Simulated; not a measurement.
# PHF₂ (triplet): PBE, BLYP, r2SCAN, B97M-V, PBE0, B3LYP over vertical spin and charge gaps, def2-QZVPP

How well do these functionals follow the top wave-function level for PHF₂ (triplet) over vertical spin and charge gaps?

The runs use an electronic-structure code, Gaussian basis; def2-QZVPP, all electrons in the functionals.

Plan: PBE, BLYP, r2SCAN, B97M-V, PBE0, B3LYP, at charge 0, triplet; charge 0, singlet; charge 0, quintet; charge 1, doublet; charge 1, quartet.

2 further runs of the same task are left out: 2 set aside as unsound or not needed.

### Step 1. The system

The geometry is a PBE0/def2-TZVP stationary point (not a proven minimum).

4 atoms, charge 0, spin multiplicity 3.

Atoms are counted from 1 here; the program's logs count them from 0.

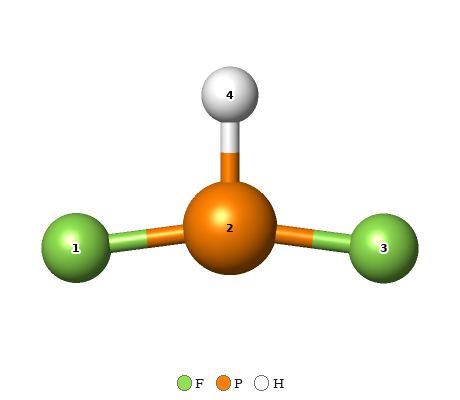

The geometry (fluorine green, phosphorus orange, hydrogen white); atoms are numbered from 1 in the order of the file.

Geometry (Å):

| atom | x (Å) | y (Å) | z (Å) |
| --- | --- | --- | --- |
| F1 | 0.00000 | -0.11839 | 1.61777 |
| P2 | 0.00000 | 0.09646 | 0.00000 |
| F3 | 0.00000 | -0.11839 | -1.61777 |
| H4 | 0.00000 | 1.49858 | 0.00000 |

No dispersion term is added; B97M-V holds VV10 nonlocal correlation. B3LYP takes the VWN-RPA correlation.

The geometry shown and the zero of energy belong to the point charge 0, triplet. The yardstick, UCCSD(T), and other wave-function levels (R restricted, U unrestricted, valence and pair active spaces) come from earlier runs.

### Step 2. PBE, charge 0, triplet

Contents of in.yaml:

```yaml
crystal:
  periodic: [false, false, false]
  atoms:
    - {symbol: F, position_ang: [0.000000, -0.118388, 1.617771]}
    - {symbol: P, position_ang: [0.000000, 0.096465, 0.000000]}
    - {symbol: F, position_ang: [0.000000, -0.118388, -1.617771]}
    - {symbol: H, position_ang: [0.000000, 1.498583, 0.000000]}
basis:
  gaussian: {orbitals: "def2-QZVPP.json"}
magnetization: {spin_polarized: true, initial_magnetization: 2}
hamiltonian: {xc: {name: PBE}}
output: {orbitals: {seedname: orbitals}}
```

Started as:

```
$ dft run in.yaml --threads 1 --pin off --events-out ev --progress --plain --max-ram 2393MiB
```

Standard output:

```text
Functional definition: PBE
  name "PBE"
  cite "Perdew, Burke & Ernzerhof, Phys. Rev. Lett. 77, 3865 (1996) doi:10.1103/PhysRevLett.77.3865"
  parent pbe
  parameter kappa = 0.804
  parameter beta = 0.06672455060314922
  exchange = pbe_x(kappa = kappa, mu = beta*pi^2/3)
  correlation = pbe_c(beta = beta)
782 factors; their error is unknown
mean field evaluation 1: about -14729.5002 eV, gradient 2.8e1 eV
mean field evaluation 2: about -14720.3414 eV, gradient 6.3e1 eV
mean field evaluation 4: about -14731.6289 eV, gradient 1.1e0 eV
mean field evaluation 8: about -14731.6303 eV, gradient 3.2e-2 eV
mean field -14731.63034413 eV, -541.3774296890 hartree, gradient 5.3e-5 eV, S^2 2.003193; 0 other end points of the search recorded, 0 dependent functions left out
reference -14731.63037787 eV, -541.3774309292 hartree; 18, 16 occupied and 196, 198 virtual orbitals, 782 factors
Total energy: -14731.63037787 eV, -541.3774309292 hartree
```

Wall time 3.9 s (1 thread of Arm Neoverse V2, shared host).

From the report: ⟨S²⟩ of the determinant 2.003 (pure triplet: 2.00).

### Step 3. PBE, charge 0, singlet

Edit in.yaml of step 2 so:

```diff
@@ -9,3 +9,3 @@
   gaussian: {orbitals: "def2-QZVPP.json"}
-magnetization: {spin_polarized: true, initial_magnetization: 2}
+magnetization: {spin_polarized: true, initial_magnetization: 0}
 hamiltonian: {xc: {name: PBE}}
```

The command is unchanged.

Standard output (excerpt; [...] marks lines left out):

```text
Functional definition: PBE
  name "PBE"
  cite "Perdew, Burke & Ernzerhof, Phys. Rev. Lett. 77, 3865 (1996) doi:10.1103/PhysRevLett.77.3865"
  parent pbe
[...]
782 factors; their error is unknown
[...]
mean field -14731.73726715 eV, -541.3813590377 hartree, gradient 3.7e-5 eV, S^2 0.681452; 7 other end points of the search recorded, 0 dependent functions left out
reference -14731.73729913 eV, -541.3813602128 hartree; 17, 17 occupied and 197, 197 virtual orbitals, 782 factors
Total energy: -14731.73729913 eV, -541.3813602128 hartree
```

Run time: 21 s. Hardware: 1 thread of Arm Neoverse V2, shared host; peak memory 0.39 GiB.

From the report: ⟨S²⟩ of the determinant 0.681 (pure singlet: 0.00). The determinant is far from a pure spin state, so its energy mixes those of several spin states (harmless only where they are near-degenerate, as at dissociation).

From charge 0, triplet: -2.5 kcal/mol.

### Step 4. PBE, charge 0, quintet

Edit in.yaml of step 3 so:

```diff
@@ -9,3 +9,3 @@
   gaussian: {orbitals: "def2-QZVPP.json"}
-magnetization: {spin_polarized: true, initial_magnetization: 0}
+magnetization: {spin_polarized: true, initial_magnetization: 4}
 hamiltonian: {xc: {name: PBE}}
```

Same command.

Standard output (excerpt; [...] marks lines left out):

```text
Functional definition: PBE
  name "PBE"
  cite "Perdew, Burke & Ernzerhof, Phys. Rev. Lett. 77, 3865 (1996) doi:10.1103/PhysRevLett.77.3865"
  parent pbe
[...]
782 factors; their error is unknown
[...]
mean field -14722.52840578 eV, -541.0429396242 hartree, gradient 6.0e-6 eV, S^2 6.004059; 12 other end points of the search recorded, 0 dependent functions left out
reference -14722.52843840 eV, -541.0429408229 hartree; 19, 15 occupied and 195, 199 virtual orbitals, 782 factors
Total energy: -14722.52843840 eV, -541.0429408229 hartree
```

It took 26 s on 1 thread of Arm Neoverse V2, shared host; peak memory 0.43 GiB.

From the report: ⟨S²⟩ of the determinant 6.004 (pure quintet: 6.00).

From charge 0, triplet: +209.9 kcal/mol.

### Step 5. PBE, charge 1, doublet

Edit in.yaml of step 4 so:

```diff
@@ -9,3 +9,4 @@
   gaussian: {orbitals: "def2-QZVPP.json"}
-magnetization: {spin_polarized: true, initial_magnetization: 4}
+total_charge: 1
+magnetization: {spin_polarized: true, initial_magnetization: 1}
 hamiltonian: {xc: {name: PBE}}
```

The command is unchanged.

Standard output (excerpt; [...] marks lines left out):

```text
Functional definition: PBE
  name "PBE"
  cite "Perdew, Burke & Ernzerhof, Phys. Rev. Lett. 77, 3865 (1996) doi:10.1103/PhysRevLett.77.3865"
  parent pbe
[...]
782 factors; their error is unknown
[...]
mean field -14722.25014113 eV, -541.0327135868 hartree, gradient 6.4e-5 eV, S^2 0.754398; 3 other end points of the search recorded, 0 dependent functions left out
reference -14722.25017132 eV, -541.0327146965 hartree; 17, 16 occupied and 197, 198 virtual orbitals, 782 factors
Total energy: -14722.25017132 eV, -541.0327146965 hartree
```

Run time: 10 s. Hardware: 1 thread of Arm Neoverse V2, shared host; peak memory 0.38 GiB.

From the report: ⟨S²⟩ of the determinant 0.754 (pure doublet: 0.75).

From charge 0, triplet: +216.3 kcal/mol.

### Step 6. PBE, charge 1, quartet

Edit in.yaml of step 5 so:

```diff
@@ -10,3 +10,3 @@
 total_charge: 1
-magnetization: {spin_polarized: true, initial_magnetization: 1}
+magnetization: {spin_polarized: true, initial_magnetization: 3}
 hamiltonian: {xc: {name: PBE}}
```

Launched as before.

Standard output (excerpt; [...] marks lines left out):

```text
Functional definition: PBE
  name "PBE"
  cite "Perdew, Burke & Ernzerhof, Phys. Rev. Lett. 77, 3865 (1996) doi:10.1103/PhysRevLett.77.3865"
  parent pbe
[...]
782 factors; their error is unknown
[...]
mean field -14717.98154894 eV, -540.8758457175 hartree, gradient 4.3e-5 eV, S^2 3.754546; 11 other end points of the search recorded, 0 dependent functions left out
reference -14717.98158425 eV, -540.8758470150 hartree; 18, 15 occupied and 196, 199 virtual orbitals, 782 factors
Total energy: -14717.98158425 eV, -540.8758470150 hartree
```

It took 26 s on 1 thread of Arm Neoverse V2, shared host; peak memory 0.45 GiB.

From the report: ⟨S²⟩ of the determinant 3.755 (pure quartet: 3.75).

From charge 0, triplet: +314.7 kcal/mol.

### Step 7. BLYP, charge 0, triplet

Edit in.yaml of step 6 so:

```diff
@@ -9,5 +9,3 @@
   gaussian: {orbitals: "def2-QZVPP.json"}
-total_charge: 1
-magnetization: {spin_polarized: true, initial_magnetization: 3}
-hamiltonian: {xc: {name: PBE}}
-output: {orbitals: {seedname: orbitals}}
+magnetization: {spin_polarized: true, initial_magnetization: 2}
+hamiltonian: {xc: {name: BLYP}}
```

The command is unchanged.

Standard output (excerpt; [...] marks lines left out):

```text
Functional definition: BLYP
  name "BLYP"
  cite "Becke, Phys. Rev. A 38, 3098 (1988) doi:10.1103/PhysRevA.38.3098"
  cite "Lee, Yang & Parr, Phys. Rev. B 37, 785 (1988) doi:10.1103/PhysRevB.37.785"
[...]
782 factors; their error is unknown
[...]
mean field -14740.70432230 eV, -541.7108922361 hartree, gradient 1.5e-5 eV, S^2 2.002753; 0 other end points of the search recorded, 0 dependent functions left out
reference -14740.70457844 eV, -541.7109016494 hartree; 18, 16 occupied and 196, 198 virtual orbitals, 782 factors
Total energy: -14740.70457844 eV, -541.7109016494 hartree
```

It took 4.4 s on 1 thread of Arm Neoverse V2, shared host.

From the report: ⟨S²⟩ of the determinant 2.003 (pure triplet: 2.00).

### Step 8. BLYP, charge 0, singlet

Edit in.yaml of step 7 so:

```diff
@@ -9,3 +9,3 @@
   gaussian: {orbitals: "def2-QZVPP.json"}
-magnetization: {spin_polarized: true, initial_magnetization: 2}
+magnetization: {spin_polarized: true, initial_magnetization: 0}
 hamiltonian: {xc: {name: BLYP}}
```

Same command.

Standard output (excerpt; [...] marks lines left out):

```text
Functional definition: BLYP
  name "BLYP"
  cite "Becke, Phys. Rev. A 38, 3098 (1988) doi:10.1103/PhysRevA.38.3098"
  cite "Lee, Yang & Parr, Phys. Rev. B 37, 785 (1988) doi:10.1103/PhysRevB.37.785"
[...]
782 factors; their error is unknown
[...]
mean field -14740.90514102 eV, -541.7182721880 hartree, gradient 2.1e-5 eV, S^2 0.598236; 8 other end points of the search recorded, 0 dependent functions left out
reference -14740.90540338 eV, -541.7182818297 hartree; 17, 17 occupied and 197, 197 virtual orbitals, 782 factors
Total energy: -14740.90540338 eV, -541.7182818297 hartree
```

Run time: 21 s. Hardware: 1 thread of Arm Neoverse V2, shared host; peak memory 0.4 GiB.

From the report: ⟨S²⟩ of the determinant 0.598 (pure singlet: 0.00). The determinant is far from a pure spin state, so its energy mixes those of several spin states (harmless only where they are near-degenerate, as at dissociation).

From charge 0, triplet: -4.6 kcal/mol.

### Step 9. BLYP, charge 0, quintet

Edit in.yaml of step 8 so:

```diff
@@ -9,3 +9,3 @@
   gaussian: {orbitals: "def2-QZVPP.json"}
-magnetization: {spin_polarized: true, initial_magnetization: 0}
+magnetization: {spin_polarized: true, initial_magnetization: 4}
 hamiltonian: {xc: {name: BLYP}}
```

The command is unchanged.

Standard output (excerpt; [...] marks lines left out):

```text
Functional definition: BLYP
  name "BLYP"
  cite "Becke, Phys. Rev. A 38, 3098 (1988) doi:10.1103/PhysRevA.38.3098"
  cite "Lee, Yang & Parr, Phys. Rev. B 37, 785 (1988) doi:10.1103/PhysRevB.37.785"
[...]
782 factors; their error is unknown
[...]
mean field -14731.47779854 eV, -541.3718237419 hartree, gradient 4.2e-5 eV, S^2 6.004497; 12 other end points of the search recorded, 0 dependent functions left out
reference -14731.47804696 eV, -541.3718328712 hartree; 19, 15 occupied and 195, 199 virtual orbitals, 782 factors
Total energy: -14731.47804696 eV, -541.3718328712 hartree
```

Wall time 25 s (1 thread of Arm Neoverse V2, shared host); peak memory 0.43 GiB.

From the report: ⟨S²⟩ of the determinant 6.004 (pure quintet: 6.00).

From charge 0, triplet: +212.8 kcal/mol.

### Step 10. BLYP, charge 1, doublet

Edit in.yaml of step 9 so:

```diff
@@ -9,3 +9,4 @@
   gaussian: {orbitals: "def2-QZVPP.json"}
-magnetization: {spin_polarized: true, initial_magnetization: 4}
+total_charge: 1
+magnetization: {spin_polarized: true, initial_magnetization: 1}
 hamiltonian: {xc: {name: BLYP}}
```

Same command.

Standard output (excerpt; [...] marks lines left out):

```text
Functional definition: BLYP
  name "BLYP"
  cite "Becke, Phys. Rev. A 38, 3098 (1988) doi:10.1103/PhysRevA.38.3098"
  cite "Lee, Yang & Parr, Phys. Rev. B 37, 785 (1988) doi:10.1103/PhysRevB.37.785"
[...]
782 factors; their error is unknown
[...]
mean field -14731.51125022 eV, -541.3730530688 hartree, gradient 5.5e-5 eV, S^2 0.753413; 3 other end points of the search recorded, 0 dependent functions left out
reference -14731.51149977 eV, -541.3730622396 hartree; 17, 16 occupied and 197, 198 virtual orbitals, 782 factors
Total energy: -14731.51149977 eV, -541.3730622396 hartree
```

Wall time 12 s (1 thread of Arm Neoverse V2, shared host); peak memory 0.38 GiB.

From the report: ⟨S²⟩ of the determinant 0.753 (pure doublet: 0.75).

From charge 0, triplet: +212.0 kcal/mol.

### Step 11. BLYP, charge 1, quartet

Edit in.yaml of step 10 so:

```diff
@@ -10,3 +10,3 @@
 total_charge: 1
-magnetization: {spin_polarized: true, initial_magnetization: 1}
+magnetization: {spin_polarized: true, initial_magnetization: 3}
 hamiltonian: {xc: {name: BLYP}}
```

The command is unchanged.

Standard output (excerpt; [...] marks lines left out):

```text
Functional definition: BLYP
  name "BLYP"
  cite "Becke, Phys. Rev. A 38, 3098 (1988) doi:10.1103/PhysRevA.38.3098"
  cite "Lee, Yang & Parr, Phys. Rev. B 37, 785 (1988) doi:10.1103/PhysRevB.37.785"
[...]
782 factors; their error is unknown
[...]
mean field -14727.11986695 eV, -541.2116727101 hartree, gradient 4.4e-5 eV, S^2 3.754956; 10 other end points of the search recorded, 0 dependent functions left out
reference -14727.12013005 eV, -541.2116823788 hartree; 18, 15 occupied and 196, 199 virtual orbitals, 782 factors
Total energy: -14727.12013005 eV, -541.2116823788 hartree
```

Wall time 27 s (1 thread of Arm Neoverse V2, shared host); peak memory 0.45 GiB.

From the report: ⟨S²⟩ of the determinant 3.755 (pure quartet: 3.75).

From charge 0, triplet: +313.3 kcal/mol.

### Step 12. r2SCAN, charge 0, triplet

Edit in.yaml of step 11 so:

```diff
@@ -9,4 +9,3 @@
   gaussian: {orbitals: "def2-QZVPP.json"}
-total_charge: 1
-magnetization: {spin_polarized: true, initial_magnetization: 3}
-hamiltonian: {xc: {name: BLYP}}
+magnetization: {spin_polarized: true, initial_magnetization: 2}
+hamiltonian: {xc: {name: r2SCAN}}
```

Same command.

Standard output (excerpt; [...] marks lines left out):

```text
Functional definition: r2SCAN
  name "r2SCAN"
  cite "Furness, Kaplan, Ning, Perdew & Sun, J. Phys. Chem. Lett. 11, 8208 (2020) doi:10.1021/acs.jpclett.0c02405"
  cite "Furness, Kaplan, Ning, Perdew & Sun, J. Phys. Chem. Lett. 11, 9248 (2020) doi:10.1021/acs.jpclett.0c03077"
  parent r2scan
[...]
782 factors; their error is unknown
[...]
mean field -14738.12763415 eV, -541.6162006934 hartree, gradient 4.3e-5 eV, S^2 2.006991; 0 other end points of the search recorded, 0 dependent functions left out
reference -14738.12764612 eV, -541.6162011332 hartree; 18, 16 occupied and 196, 198 virtual orbitals, 782 factors
Total energy: -14738.12764612 eV, -541.6162011332 hartree
```

It took 9 s on 1 thread of Arm Neoverse V2, shared host; peak memory 0.27 GiB.

From the report: ⟨S²⟩ of the determinant 2.007 (pure triplet: 2.00).

### Step 13. r2SCAN, charge 0, singlet

Edit in.yaml of step 12 so:

```diff
@@ -9,3 +9,3 @@
   gaussian: {orbitals: "def2-QZVPP.json"}
-magnetization: {spin_polarized: true, initial_magnetization: 2}
+magnetization: {spin_polarized: true, initial_magnetization: 0}
 hamiltonian: {xc: {name: r2SCAN}}
```

Launched as before.

Standard output (excerpt; [...] marks lines left out):

```text
Functional definition: r2SCAN
  name "r2SCAN"
  cite "Furness, Kaplan, Ning, Perdew & Sun, J. Phys. Chem. Lett. 11, 8208 (2020) doi:10.1021/acs.jpclett.0c02405"
  cite "Furness, Kaplan, Ning, Perdew & Sun, J. Phys. Chem. Lett. 11, 9248 (2020) doi:10.1021/acs.jpclett.0c03077"
  parent r2scan
[...]
782 factors; their error is unknown
[...]
mean field -14738.07673123 eV, -541.6143300454 hartree, gradient 1.0e-5 eV, S^2 0.815981; 5 other end points of the search recorded, 0 dependent functions left out
reference -14738.07674323 eV, -541.6143304865 hartree; 17, 17 occupied and 197, 197 virtual orbitals, 782 factors
Total energy: -14738.07674323 eV, -541.6143304865 hartree
```

It took 32 s on 1 thread of Arm Neoverse V2, shared host; peak memory 0.43 GiB.

From the report: ⟨S²⟩ of the determinant 0.816 (pure singlet: 0.00). The determinant is far from a pure spin state, so its energy mixes those of several spin states (harmless only where they are near-degenerate, as at dissociation).

From charge 0, triplet: +1.2 kcal/mol.

### Step 14. r2SCAN, charge 0, quintet

Edit in.yaml of step 13 so:

```diff
@@ -9,3 +9,3 @@
   gaussian: {orbitals: "def2-QZVPP.json"}
-magnetization: {spin_polarized: true, initial_magnetization: 0}
+magnetization: {spin_polarized: true, initial_magnetization: 4}
 hamiltonian: {xc: {name: r2SCAN}}
```

Same command.

Standard output (excerpt; [...] marks lines left out):

```text
Functional definition: r2SCAN
  name "r2SCAN"
  cite "Furness, Kaplan, Ning, Perdew & Sun, J. Phys. Chem. Lett. 11, 8208 (2020) doi:10.1021/acs.jpclett.0c02405"
  cite "Furness, Kaplan, Ning, Perdew & Sun, J. Phys. Chem. Lett. 11, 9248 (2020) doi:10.1021/acs.jpclett.0c03077"
  parent r2scan
[...]
782 factors; their error is unknown
[...]
mean field -14728.98194975 eV, -541.2801029908 hartree, gradient 3.6e-5 eV, S^2 6.010350; 0 other end points of the search recorded, 0 dependent functions left out
reference -14728.98196164 eV, -541.2801034277 hartree; 19, 15 occupied and 195, 199 virtual orbitals, 782 factors
Total energy: -14728.98196164 eV, -541.2801034277 hartree
```

Run time: 11 s. Hardware: 1 thread of Arm Neoverse V2, shared host; peak memory 0.27 GiB.

From the report: ⟨S²⟩ of the determinant 6.010 (pure quintet: 6.00).

From charge 0, triplet: +210.9 kcal/mol.

### Step 15. r2SCAN, charge 1, doublet

Edit in.yaml of step 14 so:

```diff
@@ -9,3 +9,4 @@
   gaussian: {orbitals: "def2-QZVPP.json"}
-magnetization: {spin_polarized: true, initial_magnetization: 4}
+total_charge: 1
+magnetization: {spin_polarized: true, initial_magnetization: 1}
 hamiltonian: {xc: {name: r2SCAN}}
```

Same command.

Standard output (excerpt; [...] marks lines left out):

```text
Functional definition: r2SCAN
  name "r2SCAN"
  cite "Furness, Kaplan, Ning, Perdew & Sun, J. Phys. Chem. Lett. 11, 8208 (2020) doi:10.1021/acs.jpclett.0c02405"
  cite "Furness, Kaplan, Ning, Perdew & Sun, J. Phys. Chem. Lett. 11, 9248 (2020) doi:10.1021/acs.jpclett.0c03077"
  parent r2scan
[...]
782 factors; their error is unknown
[...]
mean field -14728.41076381 eV, -541.2591122946 hartree, gradient 2.1e-5 eV, S^2 0.758842; 4 other end points of the search recorded, 0 dependent functions left out
reference -14728.41077306 eV, -541.2591126347 hartree; 17, 16 occupied and 197, 198 virtual orbitals, 782 factors
Total energy: -14728.41077306 eV, -541.2591126347 hartree
```

Run time: 23 s. Hardware: 1 thread of Arm Neoverse V2, shared host; peak memory 0.43 GiB.

From the report: ⟨S²⟩ of the determinant 0.759 (pure doublet: 0.75).

From charge 0, triplet: +224.1 kcal/mol.

### Step 16. r2SCAN, charge 1, quartet

Edit in.yaml of step 15 so:

```diff
@@ -10,3 +10,3 @@
 total_charge: 1
-magnetization: {spin_polarized: true, initial_magnetization: 1}
+magnetization: {spin_polarized: true, initial_magnetization: 3}
 hamiltonian: {xc: {name: r2SCAN}}
```

The command is unchanged.

Standard output (excerpt; [...] marks lines left out):

```text
Functional definition: r2SCAN
  name "r2SCAN"
  cite "Furness, Kaplan, Ning, Perdew & Sun, J. Phys. Chem. Lett. 11, 8208 (2020) doi:10.1021/acs.jpclett.0c02405"
  cite "Furness, Kaplan, Ning, Perdew & Sun, J. Phys. Chem. Lett. 11, 9248 (2020) doi:10.1021/acs.jpclett.0c03077"
  parent r2scan
[...]
782 factors; their error is unknown
[...]
mean field -14724.34583455 eV, -541.1097288998 hartree, gradient 5.7e-5 eV, S^2 3.762584; 10 other end points of the search recorded, 0 dependent functions left out
reference -14724.34584584 eV, -541.1097293147 hartree; 18, 15 occupied and 196, 199 virtual orbitals, 782 factors
Total energy: -14724.34584584 eV, -541.1097293147 hartree
```

Wall time 66 s (1 thread of Arm Neoverse V2, shared host); peak memory 0.51 GiB.

From the report: ⟨S²⟩ of the determinant 3.763 (pure quartet: 3.75).

From charge 0, triplet: +317.8 kcal/mol.

### Step 17. B97M-V, charge 0, triplet

Edit in.yaml of step 16 so:

```diff
@@ -9,4 +9,3 @@
   gaussian: {orbitals: "def2-QZVPP.json"}
-total_charge: 1
-magnetization: {spin_polarized: true, initial_magnetization: 3}
-hamiltonian: {xc: {name: r2SCAN}}
+magnetization: {spin_polarized: true, initial_magnetization: 2}
+hamiltonian: {xc: {name: B97M-V}}
```

Launched as before.

Standard output (excerpt; [...] marks lines left out):

```text
Functional definition: B97M-V
  name "B97M-V"
  cite "Mardirossian & Head-Gordon, J. Chem. Phys. 142, 074111 (2015) doi:10.1063/1.4907719"
  cite "Becke, J. Chem. Phys. 107, 8554 (1997) doi:10.1063/1.475007"
  cite "Vydrov & Van Voorhis, J. Chem. Phys. 133, 244103 (2010) doi:10.1063/1.3521275"
  # Of w^i u^j: cxij and so on, Table III.
[...]
  gx(w, u) = cx00 + cx01*u + cx02*u^2 + (cx10 + cx11*u)*w
[...]
  gos(w, u) = cos00 + cos01*u + cos03*u^3 + cos10*w + cos32*w^3*u^2
[...]
      + integral(e_c_pw_mod_opposite_spin*gos(b97_w_opposite, b97_u_opposite)) + vv10(b, c)
782 factors; their error is unknown
[...]
mean field -14736.21939433 eV, -541.5460741733 hartree, gradient 2.1e-5 eV, S^2 2.004640; 0 other end points of the search recorded, 0 dependent functions left out
reference -14736.21944413 eV, -541.5460760036 hartree; 18, 16 occupied and 196, 198 virtual orbitals, 782 factors
Total energy: -14736.21944413 eV, -541.5460760036 hartree
```

Run time: 17 s. Hardware: 1 thread of Arm Neoverse V2, shared host; peak memory 0.32 GiB.

From the report: ⟨S²⟩ of the determinant 2.005 (pure triplet: 2.00).

[end of part 1 of 2]
